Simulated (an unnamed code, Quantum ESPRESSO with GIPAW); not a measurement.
# Solid-state NMR of Li2O by GIPAW

Wanted: NMR shieldings for each site of Li2O.

**The experiment to be reproduced.** 6Li isotropic shift 2.8 ppm, in “The Effect of Disorder on Endogenous MAS-DNP: Study of Silicate Glasses and Crystals” (Thomas et al., J. Phys. Chem. C (2023); PMC10009812), quoting earlier work. Shifts are on the scales named with the reference lines below.

Program: Quantum ESPRESSO with GIPAW 8.0dev (patched build). Level of theory: DFT, PBE, plane-wave PAW (pslibrary 1.0.0 recipes), scalar-relativistic, GIPAW; a patched development version of the program. Results are calculated unless marked as measured.

**1. Set-up**

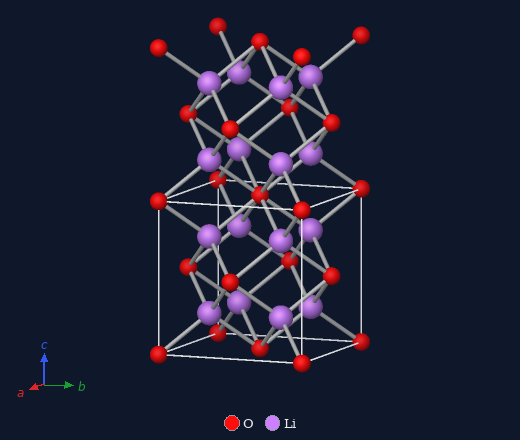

Start, viewed slightly off an axis; oxygen red, lithium purple. 1×1×2 cells are drawn. This picture shows the conventional cell, with its axes. Some periodic images of atoms are drawn too.

The cell is an entry of the Crystallography Open Database.

**2. Self-consistent run**

GIPAW is a response on top of the ground state, so the wavefunctions come first. Their errors pass straight into the induced current, hence the tight threshold. No empty states are asked for: the response is solved without them. The mesh has a spacing of 0.40 Å⁻¹ at most. The PAW files were made with ld1.x from the pslibrary 1.0.0 recipes, with GIPAW reconstruction switched on.

Input file scf.in:

```
&control
  calculation = 'scf'
  prefix = 'x'
  outdir = './tmp/'
  pseudo_dir = './'
/
&system
  ibrav = 0
  nat = 3
  ntyp = 2
  ecutwfc = 55
  ecutrho = 330
  nbnd = 6
/
&electrons
  conv_thr = 1.0d-10
  mixing_beta = 0.7
  electron_maxstep = 100
/
ATOMIC_SPECIES
  O 15.999 O.pbe-n-kjpaw_psl.1.0.0-gipaw.UPF
  Li 6.940 Li.pbe-sl-kjpaw_psl.1.0.0-gipaw.UPF
CELL_PARAMETERS angstrom
  0.00000000 2.30500000 2.30500000
  2.30500000 0.00000000 2.30500000
  2.30500000 2.30500000 0.00000000
ATOMIC_POSITIONS crystal
  O 0.00000000 0.00000000 0.00000000
  Li 0.75000000 0.75000000 0.75000000
  Li 0.25000000 0.25000000 0.25000000
K_POINTS automatic
  6 6 6 0 0 0
```

Run with:

```
$ mpirun -np 4 pw.x -nk 4 -in scf.in > scf.out
```

The program printed:

```text
using ibrav=0 with symmetry is DISCOURAGED, use correct ibrav instead

     bravais-lattice index     =            0
     lattice parameter (alat)  =       6.1601  a.u.
     unit-cell volume          =     165.2873 (a.u.)^3
     number of atoms/cell      =            3
     number of atomic types    =            2
     number of electrons       =        12.00
     number of Kohn-Sham states=            6
     kinetic-energy cutoff     =      55.0000  Ry
     charge density cutoff     =     330.0000  Ry
     scf convergence threshold =      1.0E-10
     mixing beta               =       0.7000
     number of iterations used =            8  plain     mixing
     Exchange-correlation= SLA-PW-PBX-PBC
                           (   1   4   3   4   0   0   0)
[...]
O                 6.00    15.99900     O ( 1.00)
     Li                3.00     6.94000     Li( 1.00)

     48 Sym. Ops., with inversion, found
[...]
number of k points=    16
[...]
Dense  grid:    16625 G-vectors     FFT dimensions: (  36,  36,  36)

     Smooth grid:     9185 G-vectors     FFT dimensions: (  30,  30,  30)

     Check: negative core charge=   -0.000004

     Initial potential from superposition of free atoms

     starting charge      11.9908, renormalised to      12.0000
     Starting wfcs are   14 randomized atomic wfcs

     Self-consistent Calculation

     iteration #  1     ecut=    55.00 Ry     beta= 0.70
     Davidson diagonalization with overlap
     ethr =  1.00E-02,  avg # of iterations =  1.0

     total energy              =     -71.71374357 Ry
     estimated scf accuracy    <       0.52783099 Ry

     iteration #  2     ecut=    55.00 Ry     beta= 0.70
     Davidson diagonalization with overlap
     ethr =  4.40E-03,  avg # of iterations =  5.3

     total energy              =     -71.90644634 Ry
     estimated scf accuracy    <       0.60500687 Ry

     iteration #  3     ecut=    55.00 Ry     beta= 0.70
     Davidson diagonalization with overlap
     ethr =  4.40E-03,  avg # of iterations =  2.0

     total energy              =     -71.87908642 Ry
     estimated scf accuracy    <       0.11265236 Ry

[...]
c_bands:  1 eigenvalues not converged
[...]
total energy              =     -72.01658878 Ry
[...]
iteration # 52     ecut=    55.00 Ry     beta= 0.70
     Davidson diagonalization with overlap
     ethr =  2.95E-12,  avg # of iterations =  1.0

     total energy              =     -72.01658878 Ry
     estimated scf accuracy    <          2.2E-09 Ry

     iteration # 53     ecut=    55.00 Ry     beta= 0.70
     Davidson diagonalization with overlap
     ethr =  2.95E-12,  avg # of iterations =  6.1

     End of self-consistent calculation
     [one-electron energies left out]

!    total energy              =     -72.01658878 Ry
     total all-electron energy =      -180.863495 Ry
     estimated scf accuracy    <          1.1E-11 Ry

     The total energy is the sum of the following terms:
     one-electron contribution =     -26.43217069 Ry
     hartree contribution      =      16.09878118 Ry
     xc contribution           =     -14.97799490 Ry
     ewald contribution        =     -37.29920307 Ry
     one-center paw contrib.   =      -9.40600130 Ry

     convergence has been achieved in  53 iterations
[...]
JOB DONE.
```

The job ended after 7.9 s (4 MPI ranks of Arm Neoverse V1, shared host; peak memory 0.25 GiB).

It converged in 53 cycles to an estimated accuracy of 1e-11 Ry, on 16 irreducible k-points.

**3. GIPAW: job nmr**

A uniform field breaks periodicity, so gipaw.x applies it as a wave of small q and takes the limit. It solves for the first-order states, builds the induced current and gets the field at each nucleus by Biot–Savart; the PAW spheres add what the smooth waves miss near the nuclei. pawproj makes the reconstruction use the PAW data sets' own projectors.

Input file nmr.in:

```
&inputgipaw
  job = 'nmr'
  prefix = 'x'
  tmp_dir = './tmp/'
  restart_mode = 'from_scratch'
  verbosity = 'low'
  q_gipaw = 0.01
  spline_ps = .true.
  conv_threshold = 1.0d-14
  use_nmr_macroscopic_shape = .false.
  pawproj(1) = .true.
  pawproj(2) = .true.
/
```

Run with:

```
$ mpirun -np 4 gipaw.x -in nmr.in > nmr.out
```

The program printed:

```text
[banner, memory and clock lines left out]
[a note of our patched build left out]

     Parallelizing q-star over 1 images

     IMPORTANT: XC functional enforced from input :
     Exchange-correlation= PBE
                           (   1   4   3   4   0   0   0)
     Any further DFT definition will be discarded
     Please, verify this is what you really want

     Check: negative core charge=   -0.000004
[...]
alpha_pv=     85.8882 eV

     spline_ps is .false., expect some extrapolation errors

     q-space interpolation up to    66.00 Rydberg

     GIPAW job: nmr
     NMR macroscopic correction: no
[...]
Computing the magnetic susceptibility     isolve=0    ethr=  0.1000E-13
     Starting from scratch
     k-point #    1 of    16      pool #  1    cpu time:       0.4
[...]
End of magnetic susceptibility calculation

     f-sum rule (1st term):
            -9.3355         -0.0000          0.0000
            -0.0000         -9.3355          0.0000
            -0.0000          0.0000         -9.3355

     f-sum rule (2nd term):
            -0.0896         -0.0000         -0.0000
            -0.0000         -0.0896          0.0000
            -0.0000          0.0000         -0.0896

     f-sum rule (should be    -9.4241):
            -9.4251         -0.0000         -0.0000
            -0.0000         -9.4251          0.0000
            -0.0000          0.0000         -9.4251

[... susceptibilities left out ...]
     Contributions to the NMR chemical shifts: -------------------------------

     Macroscopic shape contribution in ppm:                    0.00
             0.0000          0.0000          0.0000
             0.0000          0.0000          0.0000
             0.0000          0.0000          0.0000

     Core contribution in ppm:

     Atom  1  O   pos: (  0.000000  0.000000  0.000000)  core sigma:         271.07
     Atom  2  Li  pos: (  1.060660  1.060660  1.060660)  core sigma:           0.00
     Atom  3  Li  pos: (  0.353553  0.353553  0.353553)  core sigma:           0.00

     Bare contribution in ppm:

     Atom  1  O   pos: (  0.000000  0.000000  0.000000)  bare sigma:          56.27
[...]
Atom  2  Li  pos: (  1.060660  1.060660  1.060660)  bare sigma:          11.73
[...]
Atom  3  Li  pos: (  0.353553  0.353553  0.353553)  bare sigma:          11.73
[...]
Diamagnetic contribution in ppm:

     Atom  1  O   pos: (  0.000000  0.000000  0.000000)  dia sigma:          17.46
[...]
Atom  2  Li  pos: (  1.060660  1.060660  1.060660)  dia sigma:          69.09
[...]
Atom  3  Li  pos: (  0.353553  0.353553  0.353553)  dia sigma:          69.09
[...]
Paramagnetic contribution in ppm:

     Atom  1  O   pos: (  0.000000  0.000000  0.000000)  para sigma:          72.91
[...]
Atom  2  Li  pos: (  1.060660  1.060660  1.060660)  para sigma:          -2.88
[...]
Atom  3  Li  pos: (  0.353553  0.353553  0.353553)  para sigma:          -2.88
[...]
Paramagnetic US occ-occ contribution in ppm:

     Atom  1  O   pos: (  0.000000  0.000000  0.000000)  para_oo sigma:          -0.46
[...]
Atom  2  Li  pos: (  1.060660  1.060660  1.060660)  para_oo sigma:          -0.01
[...]
Atom  3  Li  pos: (  0.353553  0.353553  0.353553)  para_oo sigma:          -0.01
[...]
Paramagnetic US L_R Q_R contribution in ppm:

     Atom  1  O   pos: (  0.000000  0.000000  0.000000)  para_lq sigma:        -212.91
[...]
Atom  2  Li  pos: (  1.060660  1.060660  1.060660)  para_lq sigma:          -0.35
[...]
Atom  3  Li  pos: (  0.353553  0.353553  0.353553)  para_lq sigma:          -0.35
[...]
Total NMR chemical shifts in ppm: ---------------------------------------
     (adopting the Simpson convention for anisotropy and asymmetry)-----------

     Atom  1  O   pos: (  0.000000  0.000000  0.000000)  Total sigma:         204.34
           204.3394         -0.0000         -0.0000
            -0.0000        204.3394         -0.0000
            -0.0000         -0.0000        204.3394

     O       1    anisotropy:     -0.00    eta:    0.0000
[...]
Atom  2  Li  pos: (  1.060660  1.060660  1.060660)  Total sigma:          77.58
            77.5793          0.0000          0.0000
             0.0000         77.5793         -0.0000
             0.0000         -0.0000         77.5793

     Li      2    anisotropy:     -0.00    eta:    0.0000
[...]
Atom  3  Li  pos: (  0.353553  0.353553  0.353553)  Total sigma:          77.58
[... its tensor is left out ...]
```

Wall time 24 s (4 MPI ranks); peak memory 0.2 GiB.

The f-sum rule is met to 0.0010 of 9.4 (0.01 %). Converged shieldings require that this miss be small, but a small miss does not prove them.

From the symmetric part of each tensor, with principal values σ11 ≤ σ22 ≤ σ33: σ_iso is their mean, the span is σ33 − σ11 and the skew 3(σ_iso − σ22)/span. (gipaw.x prints an anisotropy in another convention.)

```csv
site,atom no.,atoms in cell,σ_iso (ppm),span (ppm),skew
O,1,1,204.3,0.0,-
Li,2,2,77.58,0.00,-
```

The macroscopic shape term is switched off. For a spherical sample the valence susceptibility of this run would add about 6 ppm to every site, a rough estimate, since the susceptibility converges slowly and lacks part of the PAW terms. Differences within the crystal don't depend on it, but shieldings of different compounds can't be compared to better than a few ppm without it.

O and Li sit on cubic site symmetry, where the tensor must be isotropic.

How the isotropic values are made up (ppm). The core part is that of the free atom's core; bare is the current of the smooth valence states; the last two are what the PAW spheres add to the diamagnetic and the paramagnetic current:

| site | core | bare | reconstruction, dia | reconstruction, para |
| --- | --- | --- | --- | --- |
| O | 271.1 | 56.3 | 17.5 | -140.5 |
| Li | 0.0 | 11.7 | 69.1 | -3.2 |

**4. NMR parameters by site**

A shielding is counted from the bare nucleus and a shift from a reference compound, with the opposite sign. Here the reference is a mean over several measured solids, with the slope held at one.

To turn shieldings into shifts, lines fitted to measured solids are used. 7Li: δ = (88.36 − σ), zero at aqueous Li+, fitted to 4 measured values, from Li2S, LiBr, LiCl and LiF, with a scatter of 1.00 ppm r.m.s. (this compound left out), with σ taken with the shape term of a sphere (6.5 ppm here). Kinds of site that fitted badly were split off after the misses were seen, so the scatter is that of the points kept.

Covalently bonded atoms count as neighbours within 1.18 times the sum of their radii. Otherwise a cation's neighbours lie within 1.2 times its shortest bond (1.3 for large cations, each anion's radius taken off where they differ), and an anion's are the cations that count it.

```csv
site,atom no.,atoms in cell,surroundings,bonds (Å),δ_iso (ppm)
O,1,1,bound to Li8,1.996,-
Li,2,2,LiO4,1.996,4.32
```

**5. Other settings and structures**

Each row names what was changed: another mesh tests the sampling of the zone; the other centring of the mesh tests the sampling; another cell volume at fixed fractional coordinates shows the pull of bond length; another functional shows how far the paramagnetic term hangs on the exchange-correlation form.

Changes of σ_iso (ppm) against the run above (PBE, cutoffs 55 and 330 Ry, mesh 6×6×6, 2.1 min). Times are CPU times of pw.x and gipaw.x together, on 4 MPI ranks of Arm Neoverse V1, shared host; on a shared host they are rough. A run is marked as doubtful where the f-sum miss passes 0.015 electrons, or that much for each three atoms in larger cells (with Tl, Pb, Hg, Bi or Sn a third of that, or a mesh spacing over 0.26 Å⁻¹), or where the susceptibility is unphysically large.

| run | CPU time | f-sum miss | O | Li |
| --- | --- | --- | --- | --- |
| mesh 8×8×8 | 3.5 min | 3.0e-4 | +0.2 | +0.00 |
| mesh shifted | 3.7 min | 3.0e-4 | +0.3 | +0.00 |
| volume × 0.960 | 2 min | 0.0010 | +2.5 | -0.44 |
| revPBE | 2.2 min | 0.0012 | +7.1 | +0.56 |
| mesh 3×3×3 (marked) | 44 s | 0.11 | -29.5 | -0.26 |

The largest move is -29.5 ppm, on O, from mesh 3×3×3.

**6. A bad input**

One more run, with a slip of the kind that is easily made.

nmr.in: that of step 3 with these lines changed.

```diff
@@ -1,3 +1,3 @@
 &inputgipaw
-  job = 'nmr'
+  job = 'shielding'
   prefix = 'x'
```

The program printed:

```text
[banner, memory and clock lines left out]
[a note of our patched build left out]

     Parallelizing q-star over 1 images

     IMPORTANT: XC functional enforced from input :
     Exchange-correlation= PBE
                           (   1   4   3   4   0   0   0)
     Any further DFT definition will be discarded
     Please, verify this is what you really want

     Check: negative core charge=   -0.000004
[...]
alpha_pv=     85.8882 eV

     spline_ps is .false., expect some extrapolation errors

     q-space interpolation up to    66.00 Rydberg

     GIPAW job: shielding

     Error in routine gipaw_main:
     wrong or undefined job in input

     stopping ...
```

The job ended after 0.84 s (4 MPI ranks; peak memory 0.19 GiB).

The program stopped with an error: Error in routine gipaw_main: wrong or undefined job in input. The fault: an unknown job. 

**7. Calculated and measured**

```csv
quantity,site,measured,calculated,difference
6Li isotropic shift (ppm),Li,2.8,4.32,+1.52
```

**8. What came out**

* 7Li shift: 4.32 ppm
* 17O shielding without shape term: 204.3 ppm

What this shows: 7Li has one site (LiO4), with isotropic shift 4.32 ppm. Verdict on the shifts: 7Li good, missed by 1.6 ppm at most, 1.5 times the scatter of its line. Going to mesh 8×8×8 changes no isotropic shielding by more than 0.25 ppm, so the main run is converged in that respect. A higher cutoff was not carried through on these files. The largest change with the functional is 7.1 ppm in absolute shielding; part of that drops out once each functional has its own reference line. This build of gipaw.x prints that it is not audited and that its numbers are no references by themselves. It also reports spline_ps as false although the input sets it; why was not traced. pw.x warned of eigenvalues not converged in some cycles of 6 ground-state runs, which then met the threshold.

[Banner, clock, file and message-heading lines were taken out of the pw.x and gipaw.x logs.]

[Logs are printed without paths, hosts, clocks, repeated set-up lines and the standing remarks that a program may print on its own settings, such as how far it seeks lower states.]

[Hosts, paths, dates, database ids (printed as entryN), source tags and the programs' standing remarks are cut or masked in the printed files.]

[Where no reference line passes its bar on scatter, no shift is given, so a measured shift of this compound may stand uncompared.]
